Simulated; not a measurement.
# PbI2 (P6_3mc): G0W0 under other settings

A base run on PbI2 (P6_3mc), then changed inputs.

Method: G0W0 on LDA, plane waves, PAW.

## 1. Starting point

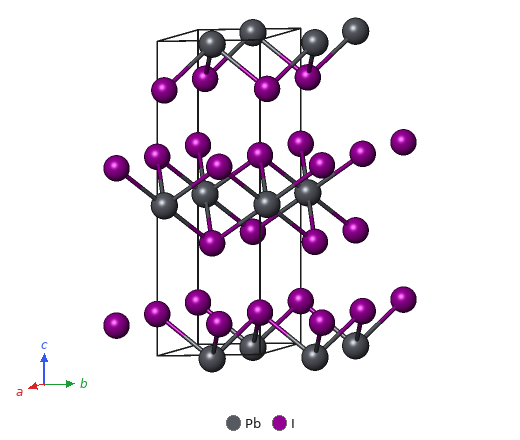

The cell as given, slightly off an axis (lead dark grey, iodine purple). 2×2×1 cells are drawn. Bonds to atoms that aren't drawn are left out. Some periodic images of atoms are drawn too.

Coordinates:

```cif
data_structure
_symmetry_space_group_name_H-M 'P 1'
_symmetry_Int_Tables_number 1
_cell_length_a 4.5570
_cell_length_b 4.5570
_cell_length_c 13.9580
_cell_angle_alpha 90.000
_cell_angle_beta 90.000
_cell_angle_gamma 120.000
_cell_volume 251.02
loop_
_atom_site_label
_atom_site_type_symbol
_atom_site_fract_x
_atom_site_fract_y
_atom_site_fract_z
_atom_site_occupancy
Pb1 Pb 0.33333 0.66667 0.00000 1
Pb2 Pb 0.66667 0.33333 0.50000 1
I3 I 0.33333 0.66667 0.36700 1
I4 I 0.66667 0.33333 0.86700 1
I5 I 0.00000 0.00000 0.63300 1
I6 I 0.00000 0.00000 0.13300 1
```

The cell and positions come from the Crystallography Open Database and are kept as given unless a step says otherwise. This is not the form that PbI2 usually takes at ambient conditions. Spin-orbit coupling is left out unless a step names it. The default PAW set here is soft_2. Its files were made with PBE.

## 2. The base run: 6×6×2 mesh, 207 empty bands, screening to 51 eV

G0W0 replaces the xc potential by the self-energy, built once from these orbitals. Only a window of levels is corrected, while the sums run over the empty bands that the input names.

Input file input.yaml:

```yaml
crystal:
  lattice:
    - [4.557, 0.0, 0.0]
    - [-2.2785, 3.946477765, 0.0]
    - [0.0, 0.0, 13.958]
  atoms:
    - { symbol: Pb, position: [0.3333333333, 0.6666666667, 0.0] }
    - { symbol: Pb, position: [0.6666666667, 0.3333333333, 0.5] }
    - { symbol: I, position: [0.3333333333, 0.6666666667, 0.367] }
    - { symbol: I, position: [0.6666666667, 0.3333333333, 0.867] }
    - { symbol: I, position: [0.0, 0.0, 0.633] }
    - { symbol: I, position: [0.0, 0.0, 0.133] }
kpoints:
  mp_grid: { grid: [6, 6, 2] }
hamiltonian:
  xc: lda
scf:
  occupations: { method: fixed }
gw:
  n_empty_bands: 207
  ecut_chi: 51
  qp_bands: [v2, c2]
  qp_kpoints: band_edges
  screening: { model: contour_deformation }
```

Launch:

```console
> dft run input.yaml --threads 3 --pin off --max-ram 64512MiB --backend cuda --events-out ev --progress --plain --runs-dir out --devices 1 --max-vram 24GiB  # rebuilt from the run's record
```

Numbers of over 12 decimals in the logs are rounded to 6 here.

What it wrote:

```text
GPUs: using 1 of 1 available (devices: 1).
Engine: dft, x86_64-unknown-linux-gnu
Pseudopotentials: kind: paw
Pseudopotential: Pb, paw, valence charge 14, recommended cutoff 420 eV (normal), Pb.paw
Pseudopotential: I, paw, valence charge 17, recommended cutoff 420 eV (normal), I.paw
Functional definition: SPW92
  exchange = slater_x
  correlation = pw_c
device memory: the entry about to start is reckoned to put 4.1 GiB on a device that reports 53.6 GiB free (of which the cap on the GPU budget leaves the run 24.0 GiB)
GPU FFT provider: cuFFT
GPU libraries: cuBLAS 13.8.2, cuFFT 12.4.0, cuSOLVER 12.3.4
Crystal: 6 atoms, lattice volume = 251.022 Å³
Basis set: ecut = 420 eV, 4937 PW (Γ)
Bands: 58, of which v1, the nominal top of the filled ones, is band 48 counted from 1 (47 counted from 0)
Symmetry: 12 space group operations
Space group: P63mc (ITA 186), of the structure as read, at distance tolerance 6.3e-5 Å
k-points: 14 of 72
Non-local potential: Pb, projectors of the file, l = 0: 2, l = 1: 2, l = 2: 2, l = 3: 2
Non-local potential: I, projectors of the file, l = 0: 2, l = 1: 2, l = 2: 2, l = 3: 2
PAW form: soft (Blöchl's): semilocal exchange-correlation on the pseudo side does not see the compensation charge
PAW frozen core: Pb, regenerated for the run's functional, and the local potential with it (the file was generated under x = pbe(κ = 0.804, μ = 0.219515), c = pbe(β = 0.066725))
PAW frozen core: I, regenerated for the run's functional, and the local potential with it (the file was generated under x = pbe(κ = 0.804, μ = 0.219515), c = pbe(β = 0.066725))
PAW one-centre angular grid: Pb, 590 points (default); XC on 64 Gauss nodes
PAW one-centre angular grid: I, 590 points (default); XC on 64 Gauss nodes
Initial density: superposition of atomic densities (neutral atoms: chi_scale 0, normalization atom), corrected by the library's trained network
Initial wavefunctions: pseudopotential atomic-orbital guess
GPU buffer pool allocated for 98304 grid points (all kernels)
GPU transforms: local potential and band sums: pruned to the plane-wave sphere, on 30×32×96
Functional: x = slater, c = lda
SCF iter   1: F=—  HF=-52631.618326 eV  |F-HF|=—  |Δ(HF+E_count)|=         —  Δρ=4.04e-3  dr2=3.33e-2  ethr=1.77e-3  ⟨swp⟩=5.0  Hψ=2776  notcnv=0  defer=106
preconditioner: auto → Resta (q_TF=auto, 2.324 Å⁻¹)  ε∞=2.7  [insulator: Δε(μ)=1.998 eV  Ē_g=13.300 eV  n_scr=52 (ndim 8)  ℏωp=17.5 eV  f_vac=0.120  ε∞_Penn≈2.7]
SCF iter   2: F=—  HF=-52631.607840 eV  |F-HF|=—  |Δ(HF+E_count)|=   1.05e-2  Δρ=2.17e-3  dr2=6.17e-3  ethr=3.47e-5  ⟨swp⟩=3.1  Hψ=1285  notcnv=0  defer=111
SCF iter   3: F=—  HF=-52631.606995 eV  |F-HF|=—  |Δ(HF+E_count)|=   8.45e-4  Δρ=3.63e-4  dr2=3.14e-4  ethr=6.43e-6  ⟨swp⟩=2.0  Hψ=1183  notcnv=0  defer=111
[...]
NSCF: frozen V_eff on 14 k-points
G₀W₀ screening: q 1/14
[... further progress lines ...]
SCF converged after 7 iterations
Free energy (F): -52631.606971 eV
Harris-Foulkes:  -52631.606971 eV  (|F-HF|=1.08e-8)
Internal energy: -52631.606971 eV  (E = F + TS)
E sigma→0 (E₀):  -52631.606971 eV
Fermi energy:    4.856360 eV
--- Per-component energies (eV) ---
  E_band       = -1769.562935
  E_kinetic    = 1332.462810
  E_local      = -11014.980916  (includes V_loc(G=0)·N_el)
  E_nonlocal   = 363.953877
  E_hartree    = 5335.234576
  E_xc         = -947.654491
  E_vxc        = -781.472554  (∫ρ·V_xc dr)
  E_paw        = -38837.951333  (= ΣΔE_a)
  E_vpaw       = -2340.004232  (= ΣTr[D̂ρ^β])
  E_aug_tail   = 0.000309  (compensation charges beyond the density's cutoff)
  E_ewald      = -8865.641237
  E_core_change = 2.969433  (= ΣΔE_core)
  E_smearing   = -0.000000  (= −TS)
  E_closure    = -0.000000  (closes the sum)
  Σ components = -52631.606971   (vs F -52631.606971, Δ=0.00e0)
--- Band table (eV; the first three rows and the last of 14) ---
  k-point 0: bands = [... 44 lower, 4.1120, 4.1157, 4.1157, 4.8564, 6.8877, 7.1381, 7.9427, 7.9427, ... 6 higher]
  k-point 1: bands = [... 44 lower, 4.0476, 4.0476, 4.5634, 4.5634, 7.0138, 7.0138, 7.9916, 7.9916, ... 6 higher]
  k-point 2: bands = [... 44 lower, 4.1730, 4.2325, 4.5185, 4.6826, 7.3646, 7.6644, 8.0634, 8.1708, ... 6 higher]
  k-point 13: bands = [... 44 lower, 3.6816, 3.6816, 4.4486, 4.4486, 8.4663, 8.4663, 8.5255, 8.5255, ... 6 higher]
--- G₀W₀: contour deformation, 6 samples at zero and on the imaginary axis and 2 off it, 72 q-points, 207 empty bands' worth ---
  eigenvalues of the whole cell's RPA ε∞ on this k-mesh (on a slab, of 1 + 4πα/V) = 4.9149, 6.6391, 6.6391; static W/v taken at q = 0 is 0.163561
  bands read: the sum over 255 bands ends inside a degenerate multiplet in 8 slots, whose members it reads at an even weight; the widest, k=1: bands 253 to 256 (counted from 1) at 3/4 each
  gw.qp_kpoints: band_edges: 14 of 14 stored k-points solved, in 1 pass; an edge of the gap read off the rows below is read off those points alone
    ik  band        ε_KS         Σx   Σc(E_QP)       V_xc       Z   E_QP_lin       E_QP  E_QP is
     0    47      4.1157   -17.4613     2.2377   -15.0299  0.7525     3.9213     3.9220  root
     0    48      4.8564   -17.2910     1.5767   -15.7101  0.7692     4.8522     4.8522  root
     0    49      6.8877    -7.5313    -3.1758   -11.5434  0.7971     7.7341     7.7240  root
     0    50      7.1381    -7.6717    -3.1400   -11.6171  0.7928     7.9531     7.9435  root
     1    47      4.5634   -17.1061     1.7215   -15.3452  0.7639     4.5241     4.5241  root
     1    48      4.5634   -17.1061     1.7215   -15.3452  0.7639     4.5241     4.5241  root
     1    49      7.0138    -7.6404    -3.1428   -11.6002  0.7950     7.8402     7.8306  root
     1    50      7.0138    -7.6404    -3.1428   -11.6002  0.7950     7.8402     7.8306  root
[...]
13    47      4.4486   -16.8651     1.7846   -14.9900  0.7621     4.3579     4.3581  root
    13    48      4.4486   -16.8651     1.7846   -14.9900  0.7621     4.3579     4.3581  root
    13    49      8.4663    -8.7450    -3.2917   -12.9686  0.7786     9.4148     9.3981  root
    13    50      8.4663    -8.7450    -3.2917   -12.9686  0.7786     9.4148     9.3981  root
```

The job ended after 30 s (1 × NVIDIA H100 80GB HBM3 (shared by 3 runs) with 3 threads of AMD EPYC 7R13 (Zen 3), shared host; peak memory 1.6 GiB; 43 s of CPU time).

This step gave:

| Property | Result |
| --- | --- |
| bands summed | 255 |
| RPA ε∞ on this mesh (eigenvalues) | 4.915, 6.639, 6.639 |
| plane waves in the screening matrix | 227 |
| q-points in the mesh | 72 |
| G0W0 gap on the mesh | 2.872 eV |
| k of the valence top | 0, 0, 0 |
| k of the conduction bottom | 0, 0, 0 |
| starting gap on the mesh | 2.031 eV |
| Z at the valence top | 0.7692 |
| Z at the conduction bottom | 0.7971 |
| least direct G0W0 gap on the computed points | 2.872 eV |

The gap on the mesh goes from 2.03 eV to 2.87 eV, a correction of +0.84 eV. Between the two edge states, bare exchange in place of the xc potential would open the gap by 5.59 eV, and correlation takes back 4.75 eV.

## 3. Variant: no symmetry

input.yaml, as its differences from that of step 2:

```diff
@@ -12,2 +12,3 @@
     - { symbol: I, position: [0.0, 0.0, 0.133] }
+  symmetry: { detect: false }
 kpoints:
@@ -19,4 +20,4 @@
 gw:
-  n_empty_bands: 207
-  ecut_chi: 51
+  n_empty_bands: 264
+  ecut_chi: 60
   qp_bands: [v2, c2]
```

What it wrote:

```text
GPUs: using 1 of 1 available (devices: 1).
[...]
GPU FFT provider: cuFFT
GPU libraries: cuBLAS 13.8.2, cuFFT 12.4.0, cuSOLVER 12.3.4
Crystal: 6 atoms, lattice volume = 251.022 Å³
Basis set: ecut = 420 eV, 4937 PW (Γ)
Bands: 58, of which v1, the nominal top of the filled ones, is band 48 counted from 1 (47 counted from 0)
Symmetry: 1 space group operations
k-points: 40 of 72 (time reversal used)
[...]
GPU buffer pool allocated for 98304 grid points (all kernels)
[...]
SCF iter   1: F=—  HF=-52631.616221 eV  |F-HF|=—  |Δ(HF+E_count)|=         —  Δρ=4.15e-3  dr2=3.41e-2  ethr=1.77e-3  ⟨swp⟩=5.0  Hψ=8421  notcnv=0  defer=302
[...]
SCF iter   8: F=-52631.606971 eV  HF=-52631.606971 eV  |F-HF|=9.08e-9  |Δ(HF+E_count)|=   4.24e-8  Δρ=1.77e-6  dr2=1.58e-8  ethr=1.04e-10  ⟨swp⟩=15.2  Hψ=11081  notcnv=0
SCF 1 converged in 8 iterations: F = -52631.606971 eV  dr2 = 1.58e-8
[...]
NSCF: frozen V_eff on 40 k-points, pencils in batches of 32, up to order 232
[...]
NSCF: frozen V_eff on 40 k-points
G₀W₀ screening: q 1/40
[... further progress lines ...]
SCF converged after 8 iterations
Free energy (F): -52631.606971 eV
[...]
Internal energy: -52631.606971 eV  (E = F + TS)
E sigma→0 (E₀):  -52631.606971 eV
Fermi energy:    4.856370 eV
[...]
--- Band table (eV; the first three rows and the last of 40) ---
  k-point 0: bands = [... 44 lower, 4.1120, 4.1157, 4.1157, 4.8564, 6.8877, 7.1381, 7.9427, 7.9427, ... 6 higher]
  k-point 1: bands = [... 44 lower, 4.0476, 4.0476, 4.5634, 4.5634, 7.0138, 7.0138, 7.9916, 7.9916, ... 6 higher]
  k-point 2: bands = [... 44 lower, 4.1730, 4.2325, 4.5185, 4.6826, 7.3646, 7.6644, 8.0634, 8.1708, ... 6 higher]
  k-point 39: bands = [... 44 lower, 3.9099, 3.9099, 4.2756, 4.2756, 7.7085, 7.7085, 8.6493, 8.6493, ... 6 higher]
[...]
valence top: of the k-points left out ik 21 came nearest to being solved in a further pass, in band 48 (counted from 1, as in the quasiparticle table): it holds the edge there only if its correction is more favourable than any solved in that band by at least 0.544 eV; those differ by 0.124 eV
    conduction bottom: of the k-points left out ik 6 came nearest to being solved in a further pass, in band 49 (counted from 1, as in the quasiparticle table): it holds the edge there only if its correction is more favourable than any solved in that band by at least 0.652 eV; those differ by 0.100 eV
[...]
0    47      4.1157   -17.4613     2.1475   -15.0299  0.7508     3.8302     3.8318  root
     0    48      4.8564   -17.2910     1.4704   -15.7101  0.7676     4.7458     4.7460  root
     0    49      6.8877    -7.5313    -3.2396   -11.5434  0.7968     7.6686     7.6602  root
     0    50      7.1381    -7.6717    -3.2068   -11.6171  0.7924     7.8846     7.8766  root
     1    47      4.5634   -17.1061     1.6211   -15.3452  0.7624     4.4234     4.4237  root
     1    48      4.5634   -17.1061     1.6211   -15.3452  0.7624     4.4234     4.4237  root
     1    49      7.0138    -7.6405    -3.2085   -11.6002  0.7947     7.7729     7.7649  root
     1    50      7.0138    -7.6405    -3.2085   -11.6002  0.7947     7.7729     7.7649  root
[...]
39    47      4.2756   -16.9647     1.8497   -14.8806  0.7567     4.0400     4.0411  root
    39    48      4.2756   -16.9647     1.8497   -14.8806  0.7567     4.0400     4.0411  root
    39    49      7.7085    -7.9219    -3.2540   -11.9524  0.7886     8.4945     8.4850  root
    39    50      7.7085    -7.9219    -3.2540   -11.9524  0.7886     8.4945     8.4850  root
```

Wall time 61 s (1 × NVIDIA H100 80GB HBM3 (shared by 3 runs) with 3 threads); peak memory 2.7 GiB; 1.7 min of CPU time.

The G0W0 gap on the mesh is 2.914 eV.

Against the base:

| setting | base | variant |
| --- | --- | --- |
| empty bands | 207 | 264 |
| screening cutoff (eV) | 51 | 60 |
| symmetry detection | - | false |

```
                                    quantity  variant   base
                    starting gap on the mesh    2.031  2.031
                        G0W0 gap on the mesh    2.914  2.872
least direct G0W0 gap on the computed points    2.914  2.872
                        Z at the valence top    0.768  0.769
                  Z at the conduction bottom    0.797  0.797
```

## 4. Results

```
base        : 2.87 eV, 30 s
no symmetry : 2.91 eV, 61 s
```

In words: No symmetry: the gap moves by +0.04 eV and the time by a factor of 2.1. The variant differs from the base in empty bands, screening cutoff and symmetry detection together, so the change can't be laid to one of them. Symmetry itself changes the cost, not the physics. All runs here use a coarse mesh and modest cutoffs; they test settings and are not final values. Where an edge is built on 6p states of lead, bismuth or thallium, scalar-relativistic gaps usually stand too wide, by a few tenths to over one eV. The many-body steps are scalar-relativistic: spin-orbit coupling is not in them.

[Paths, hosts, dates, memory and timing lines, banners, echoed tables and standing remarks are left out of the program output.]

[Logs are printed without paths, hosts, clocks, repeated set-up lines and the standing remarks that a program may print on its own settings, such as how far it seeks lower states.]

[Runs of the session that timed out or met a known fault of the program may be left out.]

[Cells called generated may have been cut or substituted from an entry of the Crystallography Open Database or the Materials Project.]

[Hosts, paths, dates, database ids (printed as entryN), source tags and the programs' standing remarks are cut or masked in the printed files.]
